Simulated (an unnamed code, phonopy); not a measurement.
# BaS: free energy at 0 K against volume, fitted and tested on a withheld row

System: BaS, 1 Ba and 1 S in the cell, space group Fm-3m. From the study “How BaS (Fm-3m) expands on warming”.

Method: DFT RPBE, scalar-relativistic, plane waves, PAW (unnamed code).

Results; the value marked ? is withheld:

```csv
volume (Å³/atom),free energy at 0 K (meV/atom)
34.512,1.13
35.032,?
35.629,4.00
36.201,8.27
36.782,14.35
```

**Question.** Fit the rows given and predict the free energy at 0 K at volume = 35.032 Å³/atom.

**Law.** Energy against volume follows the Birch–Murnaghan form, which is a polynomial in the Eulerian strain: second order (which fixes B′ at 4), a parabola in t = (V/35.629)^(−2/3) − 1. In symbols, E = c0 + c1 t + c2 t², with free energy at 0 K in meV/atom.

**Fit.** Least squares on 4 rows gives c0 = 3.9997, c1 = -315.101 and c2 = 8451.86.

```csv
volume (Å³/atom),t,computed,fit,computed − fit
34.512,0.021462,1.13,1.130,0.000
35.629,0,4.00,4.000,0.000
36.201,-0.010562,8.27,8.271,-0.001
36.782,-0.021009,14.35,14.350,0.000
```

The slope vanishes at t = 0.01864, so the minimum lies at V = 35.629 × (1 + t)^(−3/2) = 34.66 Å³/atom. There B = V d²E/dV² = (4/9)(1 + t)² (d²E/dt²) / V = 36 GPa.

**Prediction.** At volume = 35.032 Å³/atom, t = 0.011329, so the law predicts 1.515 meV/atom. The computed value is 1.51 meV/atom, within one unit of its last digit of the prediction. The row lies between fitted rows, so this is an interpolation.

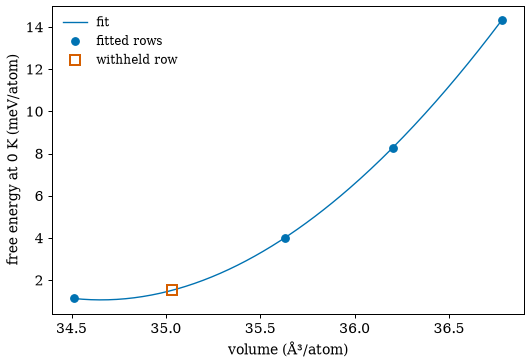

The rows, the fitted law and the withheld row.

Measured cost of this study's runs, whether or not they are used above (unnamed code, RPBE, BaS, 2 atoms, k-mesh 8×8×8), all on 4 threads of Arm Neoverse V1, shared host:

| run | cutoff | q-mesh | wall time |
| --- | --- | --- | --- |
| cell relaxation | 420 eV | – | 3.1 s |
| DFPT phonons and thermal expansion | 487.2 eV | 4×4×4 | 17 min |

[Logs are printed without paths, hosts, clocks, repeated set-up lines and the standing remarks that a program may print on its own settings, such as how far it seeks lower states.]

[Hosts, paths, dates, database ids (printed as entryN), source tags and the programs' standing remarks are cut or masked in the printed files.]

[A step with changed settings may run another functional than the one named; its input shows which.]
